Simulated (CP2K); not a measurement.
# LaMg: 6 runs along one coordinate

System: LaMg (2 atoms in the cell).
Method: Kohn-Sham DFT of a periodic cell, PBE, GTH-PBE with UZH-TZVP basis, no spin polarisation (CP2K 2026.2).

The 6 runs differ only in the geometry, by an even scaling of the cell at fixed fractional positions. The structure derives from an entry of the Crystallography Open Database.

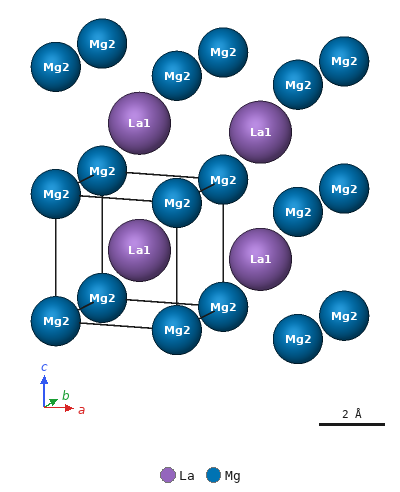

Figure 1. The structure of run 4 (spheres-only view of the cell of the calculation, repeated 2 × 1 × 2, seen slightly off an axis; atoms are numbered from 1 in the order of the input).

## Input of run 4
```
&GLOBAL
  PROJECT lamg_eos
  RUN_TYPE ENERGY_FORCE
  PRINT_LEVEL LOW
&END GLOBAL
&FORCE_EVAL
  METHOD QS
  STRESS_TENSOR ANALYTICAL
  &DFT
    BASIS_SET_FILE_NAME BASIS_MOLOPT_UCL
    BASIS_SET_FILE_NAME BASIS_MOLOPT_UZH
    POTENTIAL_FILE_NAME GTH_POTENTIALS
    WFN_RESTART_FILE_NAME previous-RESTART.kp
    &MGRID
      CUTOFF 1400
      REL_CUTOFF 60
      NGRIDS 4
    &END MGRID
    &QS
      METHOD GPW
      EPS_DEFAULT 1.0E-10
    &END QS
    &KPOINTS
      SCHEME MONKHORST-PACK 7 7 7
      GAMMA_CENTERED T
      SYMMETRY T
      SYMMETRY_BACKEND SPGLIB
    &END KPOINTS
    &SCF
      SCF_GUESS RESTART
      EPS_SCF 1.0E-6
      MAX_SCF 100
      ADDED_MOS 15
      CHOLESKY OFF
      EPS_EIGVAL 1.0E-7
      &DIAGONALIZATION ON
        ALGORITHM STANDARD
      &END DIAGONALIZATION
      &MIXING ON
        METHOD BROYDEN_MIXING
        ALPHA 0.4
        BETA 1.5
        NBUFFER 8
      &END MIXING
      &SMEAR ON
        METHOD FERMI_DIRAC
        ELECTRONIC_TEMPERATURE [K] 580.226
      &END SMEAR
    &END SCF
    &XC
      &XC_FUNCTIONAL PBE
      &END XC_FUNCTIONAL
    &END XC
    &PRINT
      &KPOINTS ON
      &END KPOINTS
      &MULLIKEN ON
      &END MULLIKEN
      &MO ON
        ENERGIES T
        OCCUPATION_NUMBERS T
        &EACH
          QS_SCF 0
        &END EACH
        ADD_LAST NUMERIC
      &END MO
    &END PRINT
  &END DFT
  &SUBSYS
    &CELL
      ABC 3.9912590434 3.9912590434 3.9912590434
      ALPHA_BETA_GAMMA 90.0000000000 90.0000000000 90.0000000000
      PERIODIC XYZ
    &END CELL
    &COORD
      SCALED
      La  0.5000000000 0.5000000000 0.5000000000
      Mg  0.0000000000 0.0000000000 0.0000000000
    &END COORD
    &KIND La
      BASIS_SET TZVP-MOLOPT-SR-GTH-q11
      POTENTIAL GTH-PBE-q11
    &END KIND
    &KIND Mg
      BASIS_SET TZVP-MOLOPT-PBE-GTH-q10
      POTENTIAL GTH-PBE-q10
      POTENTIAL_FILE_NAME POTENTIAL_UZH
    &END KIND
    &PRINT
      &ATOMIC_COORDINATES ON
      &END ATOMIC_COORDINATES
      &CELL ON
      &END CELL
    &END PRINT
  &END SUBSYS
  &PRINT
    &FORCES ON
    &END FORCES
    &STRESS_TENSOR ON
    &END STRESS_TENSOR
  &END PRINT
&END FORCE_EVAL
```

Command:
```bash
OMP_NUM_THREADS=1 cp2k.psmp -i lamg_eos.inp -o lamg_eos.out
```

Run 3 differs from it as follows:
```diff
-      ABC 3.9912590434 3.9912590434 3.9912590434
+      ABC 3.9383884599 3.9383884599 3.9383884599
```

## Results, with one run withheld

```csv
run,volume per atom (Å³),"free energy per atom, from the lowest run given (meV)",pressure (GPa)
1,29.297,30.99,3.75
2,29.921,18.27,2.80
3,30.544,?,?
4,31.791,0.00,0.43
5,32.414,1.29,−0.25
6,33.037,3.46,−0.86
```

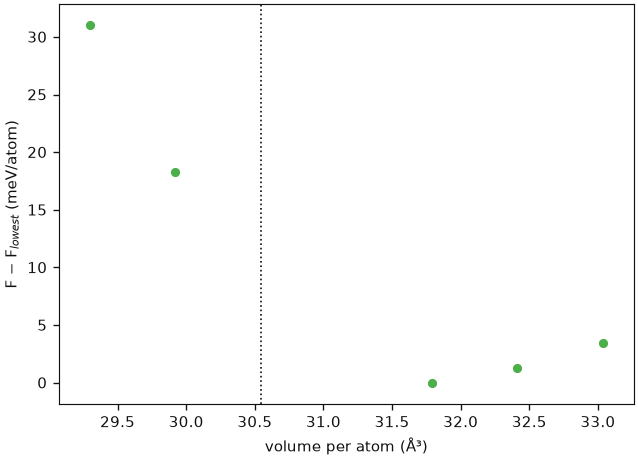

Figure 2. Free energy per atom of the runs given; the dotted line marks run 3.

What should run 3 give?

A cubic polynomial in V^(−2/3) (the Birch–Murnaghan form), fitted to the 5 runs given, misses them by at most 0.57 meV per atom. With x = V^(−2/3) − 0.10082 Å⁻², it reads F = 2.6472 + 2851.6 x + 8.329e+05 x² − 3.5517e+06 x³ (meV per atom). At run 3 it gives 8.90 meV per atom, and the run itself gives 9.07. The slope of the fit gives a pressure −dF/dV of 1.92 GPa there, and the run prints 1.94 GPa. The fit has its minimum at 32.042 Å³ per atom, where V d²F/dV² gives 37.2 GPa: the bulk modulus at this level, since symmetry fixes the shape and the positions.

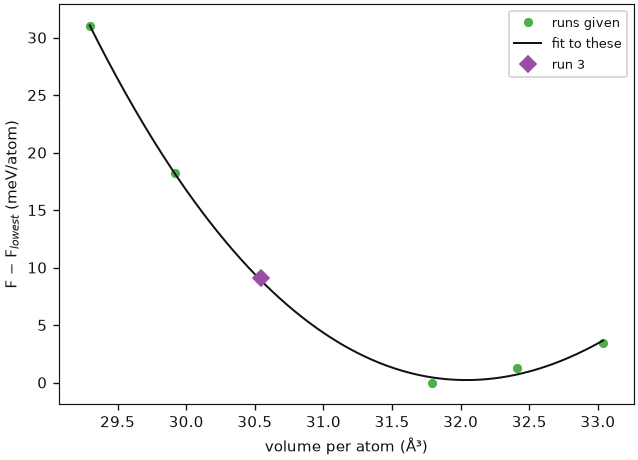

Figure 3. The fit and the withheld run.

## Some lines of the output (run 3)
```
[...]
 CELL| Volume [angstrom^3]:                                            61.087964
 CELL_REF| Volume [angstrom^3]:                                        61.087964
                        Smear method:                                FERMI_DIRAC
  Step     Update method      Time    Convergence         Total energy    Change
  Fermi energy:                                                 0.26801450807759
  Total energy:                                               -95.00681204750228
  Total energy (extrapolated to T->0):                        -95.00634557561133
 MO| E(Fermi):            0.268015 a.u.          7.293046 eV
```

Cost: 6 timed runs behind this (PBE single point; inputs of 2 atoms) took 84 s to 2 min of wall time each (median 94 s), on one thread of Arm Neoverse V1. The hosts were shared with other jobs.
